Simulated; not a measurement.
# Single-point calculation of Nb₂O₅

Nb₂O₅ (P1, 7 atoms in the cell), computed with DFT r2SCAN, scalar-relativistic, plane waves, PAW, no spin polarisation.

The structure derives from a Materials Project entry. It belongs to a series of runs on one base structure; here: all atoms moved at random (sigma 0.15 A a component), cell strained at random (sigma 0.03). Figures and captions count atoms from 1; the log counts them from 0 in places.

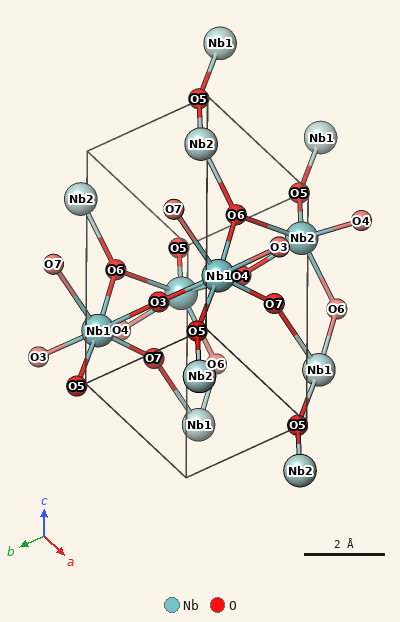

Figure 1. The structure (ball-and-stick view of the cell of the calculation, set on other vectors, seen at an oblique angle; neighbours outside the cell are drawn fainter; atoms are numbered from 1 in the order of the input). An atom can appear more than once, as a periodic image.

The input
```yaml
crystal:
  lattice:
    - [6.6475493742, -1.9533964971, -0.05541112]
    - [6.6371913253, 1.918781995, 0.0229684009]
    - [-0.0699626182, 0.0817739337, 3.9705692955]
  atoms:
    - { symbol: Nb, position: [0.8274020179, 0.8640808675, 0.9551107251] }
    - { symbol: Nb, position: [0.1152976714, 0.1481421161, 0.0460887558] }
    - { symbol: O, position: [0.8517270095, 0.8506583691, 0.4815423815] }
    - { symbol: O, position: [0.1168333505, 0.1888343405, 0.5444844594] }
    - { symbol: O, position: [0.0098371675, -0.0103704967, -0.0648813165] }
    - { symbol: O, position: [0.6981501712, 0.687591033, -0.0083355317] }
    - { symbol: O, position: [0.380752612, 0.2710637705, 1.0459905264] }
basis:
  ecutwfc: 500
kpoints:
  mp_grid: { grid: [6, 6, 6] }
hamiltonian:
  xc: r2scan
scf:
  occupations: { method: gaussian, width: 0.05 }
output:
  forces: true
  stress: true
  eigenvalues: true
  write_density: true
  write_potential: true
  elf: true
  volumetric_format: npy
```

Launched with:
```bash
dft run input.yaml --threads 2 --pin off --max-ram 5120MiB --backend cpu --events-out ev --progress --plain --runs-dir out
```

Output
```
Engine: dft, x86_64-unknown-linux-gnu
Pseudopotentials: kind: paw
Pseudopotential: Nb, paw, valence charge 13, recommended cutoff 500 eV (meta_gga), Nb.paw
Pseudopotential: O, paw, valence charge 6, recommended cutoff 500 eV (meta_gga), O.paw
Functional definition: r2SCAN
  parameter k0 = 0.174
  parameter k1 = 0.065
  parameter a1 = 4.9479
  exchange = r2scan_x(k0 = k0, k1 = k1, a1 = a1)
  correlation = r2scan_c
Crystal: 7 atoms, lattice volume = 102.077 Å³
Basis set: ecut = 500 eV, 2603 PW (Γ), exchange–correlation on 216×216×120 points (64 copies of the dense FFT grid, shifted against one another)
Bands: 35, of which v1, the nominal top of the filled ones, is band 28 counted from 1 (27 counted from 0)
Symmetry: 1 space group operations
Space group: P1 (ITA 1), of the structure as read, at distance tolerance 4.7e-5 Å
k-points: 112 of 216 (time reversal used)
Non-local potential: Nb, projectors of the file, l = 0: 3, l = 1: 2, l = 2: 2, l = 3: 1
Non-local potential: O, projectors of the file, l = 0: 2, l = 1: 2, l = 2: 1
PAW form: soft (Blöchl's): semilocal exchange-correlation on the pseudo side does not see the compensation charge
PAW frozen core: Nb, regenerated for the run's functional (the file was generated under x = pbe(κ = 0.804, μ = 0.2195149727645171), c = pbe(β = 0.06672455060314922))
PAW frozen core: O, regenerated for the run's functional (the file was generated under x = pbe(κ = 0.804, μ = 0.2195149727645171), c = pbe(β = 0.06672455060314922))
PAW one-centre angular grid: Nb, 590 points (default); XC on 160 Gauss nodes
PAW one-centre angular grid: O, 302 points (default); XC on 160 Gauss nodes
Initial density: superposition of atomic densities (neutral atoms: chi_scale 0, normalization atom), corrected by the library's trained network
Initial wavefunctions: pseudopotential atomic-orbital guess
Functional: x = r2scan, c = r2scan; τ floored in thin density (d = 2e-4 eV/Å³)
SCF iter   1: F=—  HF=-11975.690935 eV  |F-HF|=—  |Δ(HF+E_count)|=         —  Δρ=1.78e-2  dr2=4.56e-1  dr2_τ=5.15e-1  ethr=1.77e-3  ⟨swp⟩=6.2  Hψ=15650  notcnv=0
preconditioner: auto → Resta (q_TF=auto, 2.469 Å⁻¹)  ε∞=5.4  [insulator: Δε(μ)=2.145 eV  Ē_g=11.123 eV  σ=0.050 eV  W_gap=1.00  n_scr=28 (ndim 8)  ℏωp=23.2 eV  f_vac=0.162  D(μ)=0.00/eV (n_scr^D=0)  ε∞_Penn≈5.4]
SCF iter   2: F=—  HF=-11975.680236 eV  |F-HF|=—  |Δ(HF+E_count)|=   1.07e-2  Δρ=9.67e-3  dr2=4.30e-2  dr2_τ=3.26e-2  ethr=8.14e-4  ⟨swp⟩=2.8  Hψ=7449  notcnv=0  defer=227
SCF iter   3: F=—  HF=-11975.674971 eV  |F-HF|=—  |Δ(HF+E_count)|=   5.27e-3  Δρ=3.59e-3  dr2=8.73e-3  dr2_τ=7.17e-4  ethr=7.69e-5  ⟨swp⟩=2.0  Hψ=6226  notcnv=0  defer=227
SCF iter   4: F=—  HF=-11975.674315 eV  |F-HF|=—  |Δ(HF+E_count)|=   6.56e-4  Δρ=1.22e-3  dr2=1.13e-3  dr2_τ=1.61e-4  ethr=1.56e-5  ⟨swp⟩=2.5  Hψ=6397  notcnv=0  defer=227
SCF iter   5: F=—  HF=-11975.674313 eV  |F-HF|=—  |Δ(HF+E_count)|=   2.20e-6  Δρ=3.61e-4  dr2=1.48e-4  dr2_τ=1.90e-5  ethr=2.01e-6  ⟨swp⟩=2.0  Hψ=5558  notcnv=0  defer=227
SCF iter   6: F=—  HF=-11975.674352 eV  |F-HF|=—  |Δ(HF+E_count)|=   3.92e-5  Δρ=1.40e-4  dr2=3.13e-5  dr2_τ=2.95e-6  ethr=2.65e-7  ⟨swp⟩=2.0  Hψ=5373  notcnv=0  defer=227
SCF iter   7: F=—  HF=-11975.674168 eV  |F-HF|=—  |Δ(HF+E_count)|=   1.84e-4  Δρ=8.74e-5  dr2=8.47e-6  dr2_τ=1.03e-6  ethr=5.58e-8  ⟨swp⟩=2.0  Hψ=5569  notcnv=0  defer=227
SCF iter   8: F=—  HF=-11975.674168 eV  |F-HF|=—  |Δ(HF+E_count)|=   3.33e-7  Δρ=2.86e-5  dr2=1.11e-6  dr2_τ=1.34e-7  ethr=1.51e-8  ⟨swp⟩=2.0  Hψ=5507  notcnv=0  defer=227
SCF iter   9: F=-11975.674168 eV  HF=-11975.674168 eV  |F-HF|=3.87e-8  |Δ(HF+E_count)|=   2.41e-7  Δρ=8.82e-6  dr2=8.92e-8  dr2_τ=8.96e-9  ethr=1.79e-10  ⟨swp⟩=11.7  Hψ=28619  notcnv=0
SCF 1 converged in 9 iterations: F = -11975.674168 eV  dr2 = 8.92e-8
  greatest PAW one-centre occupation: 1.001 electrons in one spin orbital (limit 2), on the Nb atom at site 0 (counted from 0), in its partial waves of l = 0
SCF converged after 9 iterations
Free energy (F): -11975.674168 eV
Harris-Foulkes:  -11975.674168 eV  (|F-HF|=3.87e-8)
Internal energy: -11975.674168 eV  (E = F + TS)
E sigma→0 (E₀):  -11975.674168 eV
Fermi energy:    6.989312 eV
--- Per-component energies (eV) ---
  E_band       = -552.676968
  E_kinetic    = 1658.397282
  E_local      = -4749.862396  (includes V_loc(G=0)·N_el)
  E_nonlocal   = 465.156674
  E_hartree    = 1701.345560
  E_xc         = -703.479662
  E_vxc        = -997.914994  (∫ρ·V_xc dr)
  E_paw        = -6975.963313  (= ΣΔE_a)
  E_vpaw       = -395.123416  (= ΣTr[D̂ρ^β])
  E_aug_tail   = 0.005079  (compensation charges beyond the density's cutoff)
  E_vtau       = 63.970525  (kinetic-family band-sum trace: ∫τ·v_τ [+ j·A + Jᵃ·Aᵃ] dr)
  E_ewald      = -3370.728826
  E_core_change = -0.544566  (= ΣΔE_core)
  E_smearing   = -0.000000  (= −TS)
  E_closure    = -0.000000  (closes the sum)
  Σ components = -11975.674168   (vs F -11975.674168, Δ=0.00e0)
--- Forces (eV/Å), atoms counted from 1 ---
  atom   1  Nb     0.64129925    -2.77936255    -1.26406452
  atom   2  Nb     2.12670521    -0.47574247    -0.05419004
  atom   3  O      0.10552416    -0.77890365     1.56242978
  atom   4  O     -0.47164051    -0.62287704    -2.00006157
  atom   5  O      0.28764577     0.09657617     1.70191212
  atom   6  O     -2.13567034     0.02468009     0.74964687
  atom   7  O     -0.55379838     4.53559985    -0.69570456
  max |Σ_I F_I| component: 6.52e-5 eV/Å
--- Stress (GPa, compression-positive) ---
       -0.305056       1.149276      -0.547447
        1.149273       2.487517      -2.402030
       -0.547447      -2.402027     -17.300017
  P = ⅓ Tr σ = -5.0392 GPa (-50.392 kbar)
--- Band table (eV; the first three rows and the last of 112) ---
  k-point 0: bands = ["-51.4801", "-50.6529", "-27.1192", "-26.7510", "-26.6318", "-26.4498", "-26.0762", "-25.8531", "-13.0766", "-12.3670", "-12.0955", "-11.8205", "-11.3320", "0.6387", "1.0241", "1.0865", "2.3570", "2.5198", "2.9518", "3.1362", "3.4822", "3.7400", "4.4278", "4.6837", "4.9256", "5.0533", "5.1564", "5.2763", "7.8423", "8.8350", "9.1800", "9.7794", "10.2653", "10.7967", "11.0509"]
  k-point 1: bands = ["-51.4795", "-50.6523", "-27.1182", "-26.7501", "-26.6665", "-26.4513", "-26.0749", "-25.8891", "-13.0472", "-12.3465", "-12.0940", "-11.5995", "-11.0867", "0.6200", "0.9719", "1.1070", "1.9167", "2.4616", "2.7692", "2.9183", "3.0794", "3.5874", "3.9871", "4.2915", "4.6669", "4.8444", "5.1162", "5.3267", "8.4574", "8.9833", "9.4384", "9.9089", "10.5128", "10.8945", "11.1498"]
  k-point 2: bands = ["-51.4783", "-50.6511", "-27.1162", "-26.7514", "-26.7315", "-26.4551", "-26.0724", "-25.9585", "-13.0037", "-12.3186", "-12.0884", "-11.1117", "-10.5276", "0.5228", "0.8653", "1.1039", "1.3544", "1.6093", "1.9506", "2.3801", "2.7010", "3.2550", "3.5218", "3.8669", "4.2897", "4.6819", "5.1396", "5.4823", "9.3112", "9.6979", "9.9305", "10.6225", "10.7869", "11.1947", "11.5589"]
  k-point 111: bands = ["-51.4776", "-50.6505", "-27.0965", "-26.7722", "-26.7440", "-26.4610", "-26.0912", "-25.9917", "-12.7547", "-12.3597", "-12.2650", "-10.8405", "-10.2122", "0.0235", "0.6175", "0.7601", "0.8377", "1.6691", "2.0631", "2.3571", "2.7622", "2.9126", "3.3879", "3.8388", "4.0557", "4.7255", "5.3915", "5.4422", "8.9749", "10.0421", "10.2298", "10.4169", "11.2406", "11.2499", "12.0655"]
```

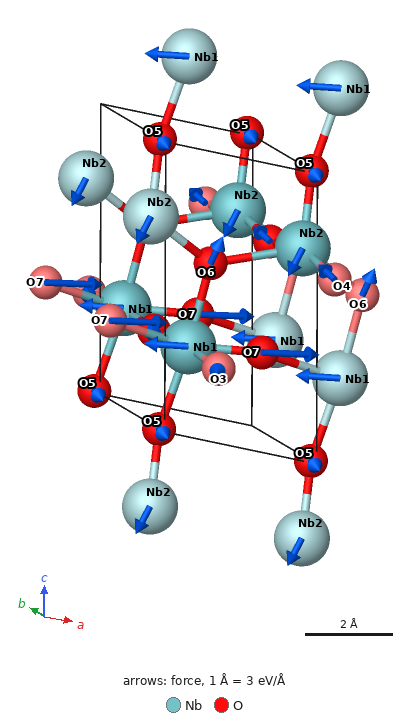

Figure 2. Forces on the atoms as blue arrows (ball-and-stick view of the cell of the calculation, set on other vectors, seen slightly off an axis; neighbours outside the cell are drawn fainter; atoms are numbered from 1 in the order of the input). The largest act on O7 (4.62 eV/Å); Nb1 (3.12 eV/Å); O6 (2.26 eV/Å); Nb2 (2.18 eV/Å), among others. The geometry is not a stationary point of this energy.

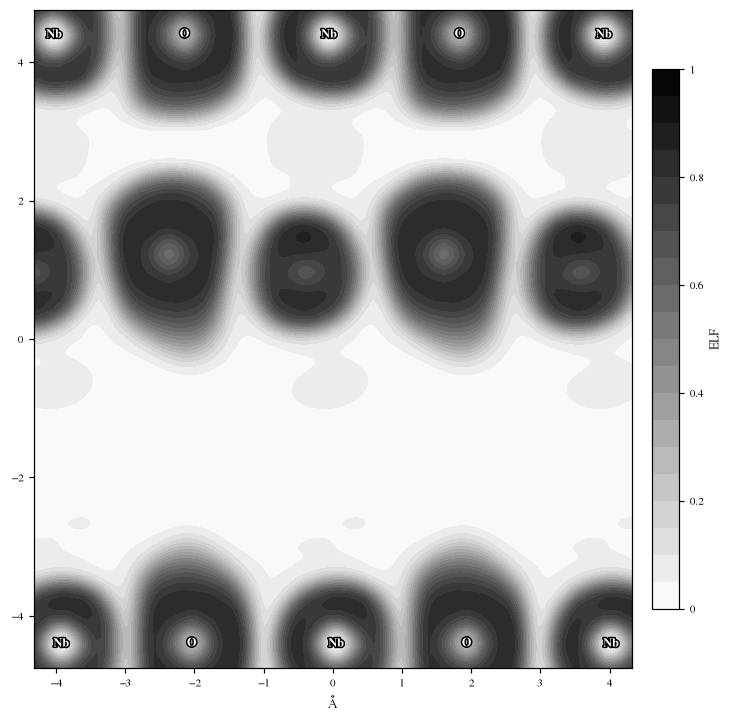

Figure 3. ELF on the (101) plane of the conventional cell. Nb–O (1.89 Å): the ELF peaks at about 0.80 in the valence shell of O, 0.5 Å from its nucleus, and drops to about 0.25 between the two atoms. The strong features right at Nb lie inside the PAW spheres (semicore, d or f shells) and say nothing about bonding. The fields are those of the smooth PAW valence density.

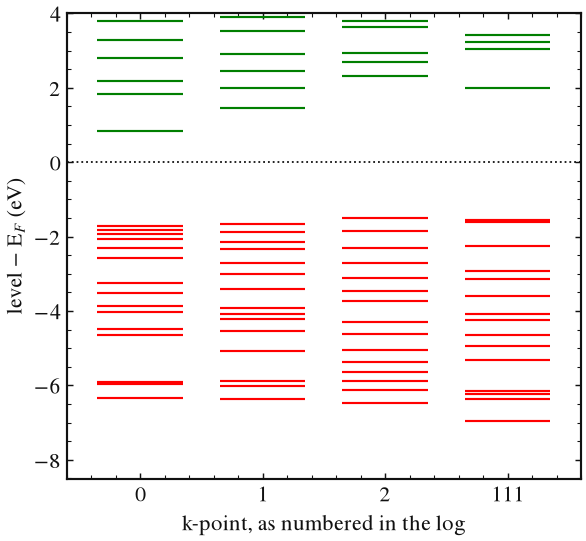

Figure 4. Kohn–Sham levels near the Fermi level (dotted) at the few k-points that the log prints; levels within 0.02 eV of each other stand side by side. Among these points the highest filled and lowest empty levels are 2.36 eV apart; the gap on the full mesh, 1.70 eV, has an edge at a point that isn't printed.

Results in brief

- outcome: converged
- space group (tolerance 0.01 Å): P1 (1)
- electrons treated: 56
- free energy: −11975.6742 eV
- Fermi energy: 6.989 eV
- gap on the k-point mesh: 1.70 eV
- pressure: −5.04 GPa
- largest force (length of the vector): 4.622 eV/Å
- hardware: 2 threads of Intel Xeon @ 2.50GHz (Skylake/Cascade Lake), 32 GiB of memory available, shared host
- wall time: 48 s (CPU time 95 s)
- peak memory: 0.93 GiB
